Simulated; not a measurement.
# Light absorbed by a sheet of HfS₂

A sheet of HfS₂, a = 3.653 Å in the plane. Its cell was built from a single layer of TiS₂, with all Ti replaced by Hf. The response was computed with PBE and spin–orbit coupling, for independent particles, on a mesh of 15 × 15 × 1 k-points, with Gaussian lines of 0.17 eV full width. The curve is for a free sheet in a vacuum, with light falling on it at a right angle.

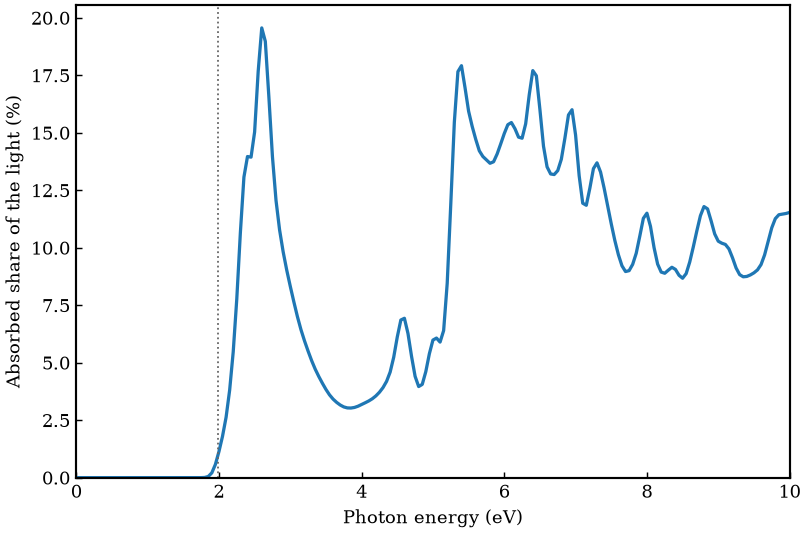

The dotted line marks the smallest vertical gap on the mesh, 1.98 eV. In the range drawn absorption is strongest at 2.6 eV, where the sheet takes up 19.6 % of the light. At 3 eV it absorbs 8.3 %.

The attraction between electron and hole, which binds excitons especially strongly in sheets, is left out. Local fields are left out too. The smallest gap of all, 1.25 eV on the mesh, is indirect; the weak absorption that sets in there needs phonons and is missing here. PBE as a rule gives too small a gap, which the missing attraction, strong in sheets, offsets in part.

Run time: 3.1 min on 4 threads of Intel Xeon Platinum 8488C (Sapphire Rapids), shared host (SCF and optical response, PBE, spin-orbit, HfS2, 3 atoms, k-mesh 8×8×1, cutoff 420 eV, dense mesh 15×15×1).
